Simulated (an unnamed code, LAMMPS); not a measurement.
## Mg2+ TFSI- in gamma-butyrolactone at 330 K (110 atoms) in motion

How do the atoms of Mg2+ TFSI- in gamma-butyrolactone at 330 K (110 atoms) move, and what local order do they keep?

Method: Kohn-Sham DFT, PBE+D4, PAW (set soft_2), plane waves, in the unnamed code.

### 1. The starting structure

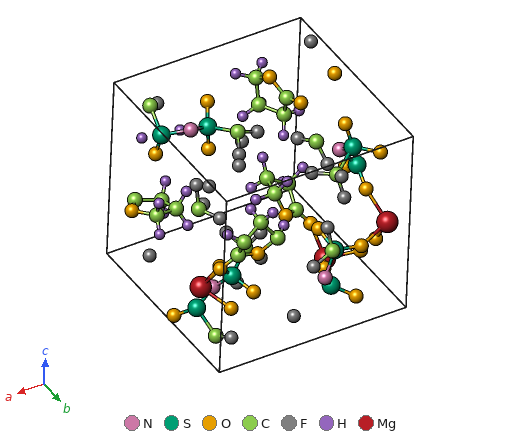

Start, viewed from a free direction; nitrogen pink, sulfur teal, oxygen orange, carbon green, fluorine grey, hydrogen purple, magnesium red. Bonds to atoms that aren't drawn are left out. Some periodic images of atoms are drawn too.

The cell holds 110 atoms: 4 N, 8 S, 24 O, 24 C, 24 F, 24 H and 2 Mg. Its edges and angles: a = 11.410 Å, b = 11.410 Å, c = 11.410 Å, α = 90.0°, β = 90.0°, γ = 90.0°. 4 gamma-butyrolactone, 2 Mg2+, 4 TFSI- placed at random, at 1.69 g/cm³; overlaps pushed apart, then 10 ps at 550 K with divalent ions of Li, Roberts, Chakravorty and Merz (J. Chem. Theory Comput. 9, 2733 (2013)); MMFF94 bonds, angles, torsions, charges and radii (Halgren, J. Comput. Chem. 17, 490 (1996)) in harmonic and 12-6 forms; charges of ions scaled by 0.8. Snapshot after 30 ps at 330 K and fixed volume.

Before any run, some limits are plain. The network of contacts between molecules at the start is that of the classical potential that made the cell. The density was typed from a rule of thumb and may lie off the real one at this temperature. Sampling is at Γ alone, for a cell whose shortest periodic width is 11 Å.

### 2. Single point at the start

A single point comes first, to see the forces before anything moves.

File input.yaml:

```yaml
crystal:
  lattice:
    - [11.4098, 0.0, 0.0]
    - [0.0, 11.4098, 0.0]
    - [0.0, 0.0, 11.4098]
  atoms:
    - { symbol: "N", position: [0.81428, 0.62365, 0.16737] }
    - { symbol: S, position: [0.93011, 0.67543, 0.12589] }
    - { symbol: O, position: [0.00261, 0.59778, 0.05476] }
    - { symbol: O, position: [0.00644, 0.7283, 0.21562] }
    [... 100 atom lines left out ...]
    - { symbol: H, position: [0.71598, 0.21091, 0.40191] }
    - { symbol: H, position: [0.73367, 0.26191, 0.24642] }
    - { symbol: H, position: [0.91907, 0.31548, 0.30109] }
    - { symbol: H, position: [0.89919, 0.26817, 0.44259] }
    - { symbol: Mg, position: [0.15612, 0.53788, 0.02501] }
    - { symbol: Mg, position: [0.001, 0.8125, 0.36965] }
kpoints:
  mp_grid: { grid: [1, 1, 1] }
hamiltonian:
  xc: pbe
  dispersion: d4
scf:
  occupations: { method: fixed }
output:
  forces: true
```

The run is started by

```console
> dft run input.yaml --threads 4 --pin off --max-ram 8192MiB --backend cpu --events-out ev --progress --plain --runs-dir out
```

It took 12 s on 4 threads of Arm Neoverse V2, shared host; peak memory 1.7 GiB; 47 s of CPU time.

The run gave:

```yaml
free_energy: -51997.0331 eV
free_energy_per_atom: -472.7003 eV/atom
scf_cycles: 11
r_m_s_force_component: 1.12 eV/Å
longest_force: 4.775 eV/Å
fermi_energy: 0.168 eV
```

The r.m.s. force component of 1.1 eV/Å sets the starting point.

Neighbours are counted within 1.85 Å (C-C), 1.62 Å (C-F), 1.34 Å (C-H), 1.73 Å (C-O), 2.21 Å (C-S), 1.88 Å (O-S), 2.58 Å (O-Mg), 1.98 Å (S-N).

Length of the force by element and coordination:

| element | coordination | atoms | mean length of the force (eV/Å) | spread | least | most |
| --- | --- | --- | --- | --- | --- | --- |
| C | all | 24 | 2.59 | 1.10 | 0.682 | 4.78 |
| C | 3 | 4 | 1.46 | 0.516 | 0.682 | 2.13 |
| C | 4 | 20 | 2.82 | 1.04 | 1.30 | 4.78 |
| F | all | 24 | 1.35 | 0.604 | 0.291 | 2.62 |
| H | all | 24 | 0.920 | 0.443 | 0.242 | 1.86 |
| Mg | all | 2 | 0.624 | 0.129 | 0.495 | 0.753 |
| N | all | 4 | 1.03 | 0.266 | 0.708 | 1.44 |
| O | all | 24 | 1.40 | 0.729 | 0.482 | 3.19 |
| O | 1 | 8 | 1.09 | 0.599 | 0.482 | 2.13 |
| O | 2 | 16 | 1.55 | 0.740 | 0.654 | 3.19 |
| S | all | 8 | 3.08 | 0.880 | 1.71 | 4.33 |

### 3. Dynamics started at 330 K

A Nosé–Hoover thermostat steers the temperature while disturbing the dynamics little. The time step is 0.5 fs, short enough for the stretching of bonds to hydrogen.

Edit input.yaml of step 2 so:

```diff
@@ -16 +16,8 @@
   forces: true
+md:
+  timestep: 0.5
+  n_steps: 300
+  ensemble: nvt_nose_hoover
+  temperature: 330
+  initial_velocities: maxwell_boltzmann
+  seed: 5953
```

Wall time 38 min (4 threads); peak memory 1.9 GiB; 2.4 h of CPU time.

The program notes that it switched symmetry off.

Rows from the run:

| time (fs) | T (K) | potential (meV/atom) | conserved (meV/atom) |
| --- | --- | --- | --- |
| 0.0 | 330 | 0.0 | 0.00 |
| 10.0 | 407 | -9.9 | 0.00 |
| 20.0 | 410 | -10.6 | 0.01 |
| 30.0 | 420 | -12.4 | 0.00 |
| 40.0 | 424 | -13.7 | -0.01 |
| 50.0 | 441 | -17.3 | -0.02 |
| 60.0 | 438 | -18.3 | 0.00 |
| 70.0 | 383 | -12.9 | 0.02 |
| 80.0 | 423 | -19.6 | -0.01 |
| 90.0 | 409 | -19.4 | -0.03 |
| 100.0 | 381 | -17.0 | -0.02 |
| 110.0 | 404 | -21.1 | -0.01 |
| 120.0 | 399 | -21.4 | 0.00 |
| 130.0 | 341 | -14.8 | 0.00 |
| 140.0 | 383 | -21.1 | -0.03 |
| 150.0 | 376 | -20.9 | -0.03 |

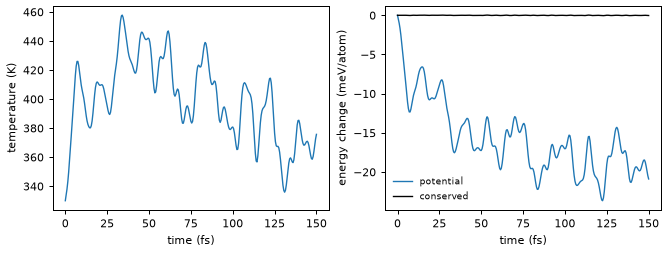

Temperature and energies against time.

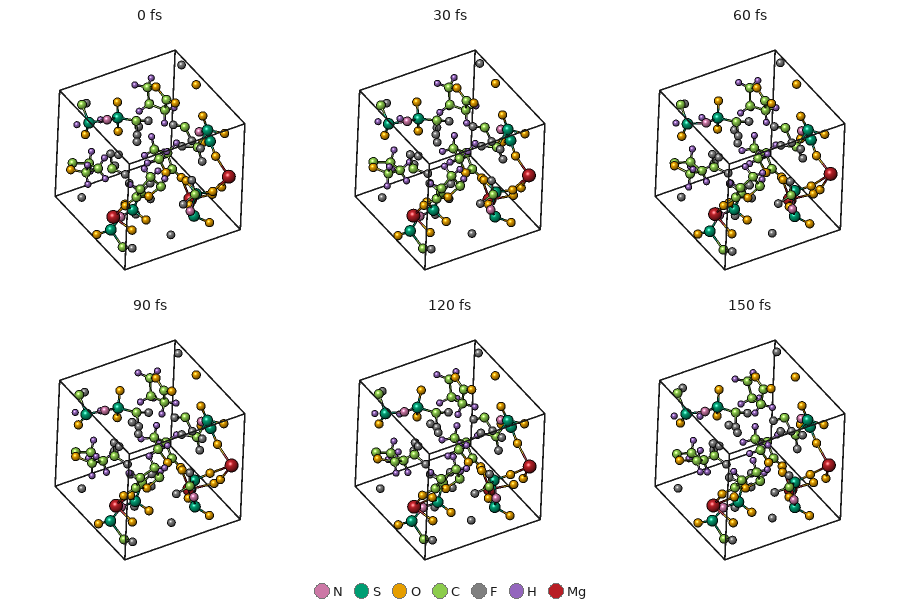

6 frames of the run. Bonds to atoms that aren't drawn are left out.

Mean square displacement from the first frame to the last: N 0.16 Å², S 0.14 Å², O 0.28 Å², C 0.22 Å², F 0.34 Å², H 0.58 Å², Mg 0.062 Å².

The mean square displacement by time lag:

| time lag (fs) | C (Å²) | F (Å²) | H (Å²) | Mg (Å²) | N (Å²) | O (Å²) | S (Å²) |
| --- | --- | --- | --- | --- | --- | --- | --- |
| 0.5 | 2.1e-5 | 1.4e-5 | 2.0e-4 | 7.5e-6 | 2.3e-5 | 1.7e-5 | 1.0e-5 |
| 6.5 | 0.00312 | 0.00231 | 0.0238 | 0.00126 | 0.00371 | 0.00266 | 0.00161 |
| 12.5 | 0.00856 | 0.00788 | 0.0514 | 0.00455 | 0.0117 | 0.00876 | 0.00498 |
| 22.0 | 0.0136 | 0.0206 | 0.0577 | 0.0133 | 0.0252 | 0.0217 | 0.0109 |
| 28.0 | 0.0159 | 0.0302 | 0.0699 | 0.0205 | 0.0334 | 0.0317 | 0.0147 |
| 34.5 | 0.0210 | 0.0414 | 0.0988 | 0.0292 | 0.0438 | 0.0444 | 0.0193 |
| 40.5 | 0.0278 | 0.0522 | 0.126 | 0.0373 | 0.0549 | 0.0572 | 0.0238 |
| 47.0 | 0.0353 | 0.0642 | 0.146 | 0.0453 | 0.0667 | 0.0716 | 0.0292 |
| 53.0 | 0.0417 | 0.0756 | 0.173 | 0.0519 | 0.0758 | 0.0852 | 0.0353 |
| 62.5 | 0.0536 | 0.0959 | 0.230 | 0.0601 | 0.0898 | 0.108 | 0.0469 |
| 68.5 | 0.0630 | 0.110 | 0.257 | 0.0638 | 0.101 | 0.124 | 0.0546 |
| 75.0 | 0.0732 | 0.127 | 0.287 | 0.0665 | 0.114 | 0.140 | 0.0629 |

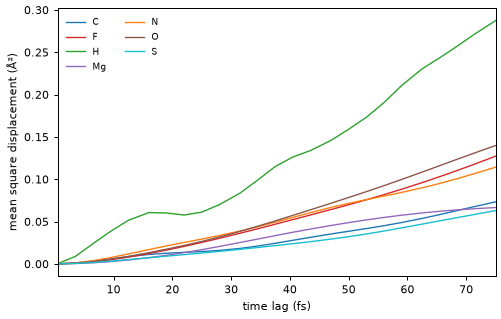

Mean square displacement, plotted against time lag.

The drift taken off is the plain mean over atoms, not the centre of mass, so with hydrogen in the cell the heavy atoms' values at short lags are too large.

Over the second half of 150 fs the temperature averages 386 K, falling from about 412 to 366 K (means over the first and last quarter of that half). The conserved energy stays within 0.04 meV/atom. From first frame to last H has the largest mean square displacement, 0.58 Å² at the end; the farthest move is 1.30 Å. The mean temperature of 386 K lies well off the 330 K of the input, so the thermostat hasn't yet brought the run to equilibrium. The run spans 0.15 ps, too short for its means to be equilibrium values.

### 4. Local order late in the run

The g(r) is a mean over the second half; what follows it is taken at the last frame.

Bonds before and after, by the cutoffs listed below:

| pair | bonds before | bonds after | mean before (Å) | mean after (Å) | spread before (Å) | spread after (Å) |
| --- | --- | --- | --- | --- | --- | --- |
| C-C | 12 | 12 | 1.500 | 1.506 | 0.035 | 0.035 |
| C-F | 24 | 24 | 1.368 | 1.336 | 0.032 | 0.032 |
| C-H | 24 | 24 | 1.102 | 1.097 | 0.026 | 0.020 |
| C-O | 12 | 12 | 1.331 | 1.341 | 0.085 | 0.102 |
| C-S | 8 | 8 | 1.825 | 1.898 | 0.045 | 0.059 |
| O-S | 16 | 16 | 1.458 | 1.453 | 0.017 | 0.023 |
| O-Mg | 12 | 12 | 2.032 | 2.147 | 0.077 | 0.143 |
| S-N | 8 | 8 | 1.563 | 1.608 | 0.018 | 0.046 |

Density 1.69 g/cm³, 13.50 Å³ an atom.

Mean of 14 frames. Pair distribution functions g(r), in bins of 0.2 Å:

| r (Å) | total | C-C | C-F | C-H | C-O | C-S | C-N |
| --- | --- | --- | --- | --- | --- | --- | --- |
| 1.00 | 1.06 | 0.00 | 0.00 | 11.15 | 0.00 | 0.00 | 0.00 |
| 1.20 | 1.33 | 0.00 | 1.67 | 9.25 | 2.97 | 0.00 | 0.00 |
| 1.40 | 2.32 | 3.60 | 12.02 | 0.00 | 3.60 | 0.00 | 0.00 |
| 1.60 | 0.79 | 6.98 | 0.00 | 0.00 | 0.38 | 0.00 | 0.00 |
| 1.80 | 0.42 | 0.00 | 0.00 | 0.00 | 0.00 | 3.06 | 0.00 |
| 2.00 | 0.59 | 0.00 | 0.00 | 1.30 | 0.00 | 3.71 | 0.00 |
| 2.20 | 1.49 | 0.80 | 0.00 | 6.65 | 0.09 | 0.00 | 0.00 |
| 2.40 | 0.87 | 3.50 | 0.00 | 0.66 | 1.94 | 0.00 | 0.00 |
| 2.60 | 0.97 | 0.09 | 0.03 | 0.00 | 1.52 | 0.00 | 3.00 |
| 2.80 | 0.98 | 0.00 | 0.18 | 0.36 | 0.88 | 0.00 | 2.91 |
| 3.00 | 1.00 | 0.00 | 0.51 | 1.64 | 0.34 | 0.00 | 0.70 |
| 3.20 | 0.92 | 0.00 | 0.92 | 1.58 | 0.57 | 0.00 | 0.00 |
| 3.40 | 0.78 | 0.11 | 1.02 | 0.95 | 0.90 | 0.30 | 0.07 |
| 3.60 | 0.78 | 0.11 | 0.79 | 0.66 | 1.40 | 0.44 | 0.38 |
| 3.80 | 0.89 | 0.25 | 0.85 | 0.71 | 0.85 | 0.09 | 0.21 |
| 4.00 | 0.87 | 0.51 | 0.59 | 0.55 | 1.15 | 0.81 | 0.25 |
| 4.20 | 0.94 | 1.73 | 0.97 | 0.71 | 0.82 | 1.44 | 0.55 |
| 4.40 | 0.89 | 0.86 | 1.08 | 0.93 | 0.97 | 1.36 | 0.14 |
| 4.60 | 1.03 | 1.20 | 1.05 | 0.96 | 1.17 | 1.30 | 0.66 |
| 4.80 | 1.04 | 0.83 | 1.05 | 0.99 | 0.89 | 1.53 | 0.63 |
| 5.00 | 0.98 | 0.95 | 0.88 | 0.95 | 0.83 | 1.23 | 1.31 |
| 5.20 | 1.10 | 1.54 | 1.46 | 0.85 | 0.98 | 0.41 | 2.08 |
| 5.40 | 1.03 | 0.92 | 1.14 | 0.84 | 0.96 | 0.67 | 1.41 |
| 5.60 | 1.08 | 1.28 | 0.96 | 0.93 | 1.06 | 1.44 | 1.25 |

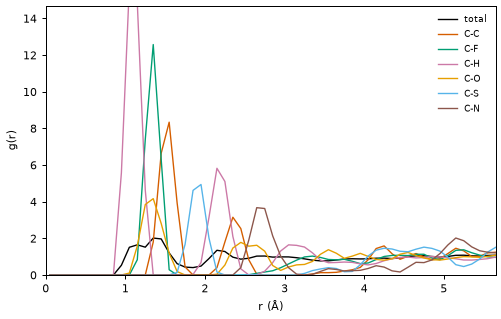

Pair distribution functions, lightly smoothed, with peaks cut at 14.

Bonds by pair of elements; cutoffs follow the first minimum of g(r), held within bounds set by covalent radii, and pairs that aren't listed don't count as bonded:

| pair A-B | cutoff (Å) | bonds | mean length (Å) | spread (Å) | shortest (Å) | B about A | A about B |
| --- | --- | --- | --- | --- | --- | --- | --- |
| C-C | 1.85 | 12 | 1.51 | 0.035 | 1.45 | 1 | 1 |
| C-F | 1.62 | 24 | 1.34 | 0.032 | 1.27 | 1 | 1 |
| C-H | 1.34 | 24 | 1.10 | 0.02 | 1.04 | 1 | 1 |
| C-O | 1.73 | 12 | 1.34 | 0.102 | 1.22 | 0.5 | 0.5 |
| C-S | 2.21 | 8 | 1.90 | 0.059 | 1.82 | 0.333 | 1 |
| O-S | 1.93 | 16 | 1.45 | 0.023 | 1.42 | 0.667 | 2 |
| O-Mg | 2.75 | 12 | 2.15 | 0.143 | 1.96 | 0.5 | 6 |
| S-N | 2.12 | 8 | 1.61 | 0.046 | 1.53 | 1 | 2 |

How many atoms have how many bonded neighbours:

| element | mean | 1 | 2 | 3 | 4 | 6 |
| --- | --- | --- | --- | --- | --- | --- |
| C | 3.83 | 0 | 0 | 4 | 20 | 0 |
| F | 1 | 24 | 0 | 0 | 0 | 0 |
| H | 1 | 24 | 0 | 0 | 0 | 0 |
| Mg | 6 | 0 | 0 | 0 | 0 | 2 |
| N | 2 | 0 | 4 | 0 | 0 | 0 |
| O | 1.67 | 8 | 16 | 0 | 0 | 0 |
| S | 4 | 0 | 0 | 0 | 8 | 0 |

Bond angles, per cent of each kind in bins of 5°:

| angle (°) | C-C-H | O-Mg-O | F-C-S | F-C-F | C-S-O |
| --- | --- | --- | --- | --- | --- |
| 75–80 | 0.0 | 6.7 | 0.0 | 0.0 | 0.0 |
| 80–85 | 0.0 | 20.0 | 0.0 | 0.0 | 0.0 |
| 85–90 | 0.0 | 6.7 | 0.0 | 0.0 | 0.0 |
| 90–95 | 0.0 | 30.0 | 0.0 | 0.0 | 6.2 |
| 95–100 | 0.0 | 13.3 | 0.0 | 0.0 | 0.0 |
| 100–105 | 10.0 | 3.3 | 16.7 | 12.5 | 56.2 |
| 105–110 | 27.5 | 0.0 | 29.2 | 62.5 | 31.2 |
| 110–115 | 35.0 | 0.0 | 41.7 | 25.0 | 6.2 |
| 115–120 | 22.5 | 0.0 | 12.5 | 0.0 | 0.0 |
| 120–125 | 5.0 | 0.0 | 0.0 | 0.0 | 0.0 |
| 125–130 | 0.0 | 0.0 | 0.0 | 0.0 | 0.0 |
| 130–135 | 0.0 | 0.0 | 0.0 | 0.0 | 0.0 |
| 135–140 | 0.0 | 0.0 | 0.0 | 0.0 | 0.0 |
| 140–145 | 0.0 | 0.0 | 0.0 | 0.0 | 0.0 |
| 145–150 | 0.0 | 0.0 | 0.0 | 0.0 | 0.0 |
| 150–155 | 0.0 | 0.0 | 0.0 | 0.0 | 0.0 |
| 155–160 | 0.0 | 3.3 | 0.0 | 0.0 | 0.0 |
| 160–165 | 0.0 | 0.0 | 0.0 | 0.0 | 0.0 |
| 165–170 | 0.0 | 6.7 | 0.0 | 0.0 | 0.0 |
| 170–175 | 0.0 | 3.3 | 0.0 | 0.0 | 0.0 |
| 175–180 | 0.0 | 6.7 | 0.0 | 0.0 | 0.0 |

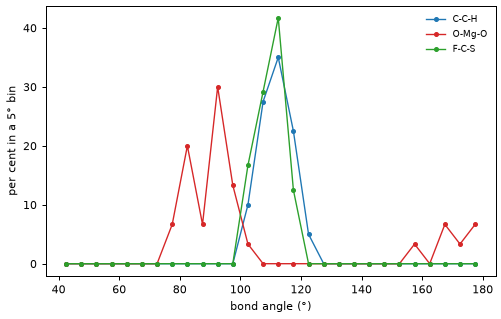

Distributions of the most common bond angles.

Bond angles (no mean is given where the spread exceeds 20°):

| angle | count | mean (°) | spread (°) |
| --- | --- | --- | --- |
| C-C-H | 40 | 112 | 5.2 |
| O-Mg-O | 30 | - | - |
| F-C-S | 24 | 110 | 4.1 |
| F-C-F | 24 | 109 | 3 |
| C-S-O | 16 | 104 | 4.2 |

Bond length by coordination (bonds to H left out):

| element | coordination | atoms | mean bond length (Å) |
| --- | --- | --- | --- |
| C | 3 | 4 | 1.36 |
| C | 4 | 20 | 1.49 |
| O | 1 | 8 | 1.45 |
| O | 2 | 16 | 1.67 |

Rings of the network by King's shortest-path rule, up to 12 atoms, one path for each pair of neighbours; H, halogens, alkali and alkaline-earth atoms are left out, and the last column divides by all other atoms, bonded or not:

| ring size (atoms) | rings | per network atom |
| --- | --- | --- |
| 5 | 4 | 0.067 |

Counting bonds as in the table, 83 % of C atoms have 4, all F atoms have 1, all H atoms have 1 and all Mg atoms have 6 bonded neighbours. The C-C-H angle averages 112° with a spread of 5°. All rings counted have 5 atoms.

[end of part 1 of 2]

[Logs are printed without paths, hosts, clocks, repeated set-up lines and the standing remarks that a program may print on its own settings, such as how far it seeks lower states.]

[Hosts, paths, dates, database ids (printed as entryN), source tags and the programs' standing remarks are cut or masked in the printed files.]

[The MMFF94 radii named for the starting cell were scaled by 0.96; in molecules described by MMFF94, hydrogen bound to N, O or S took a small fixed 12-6 site in their place.]
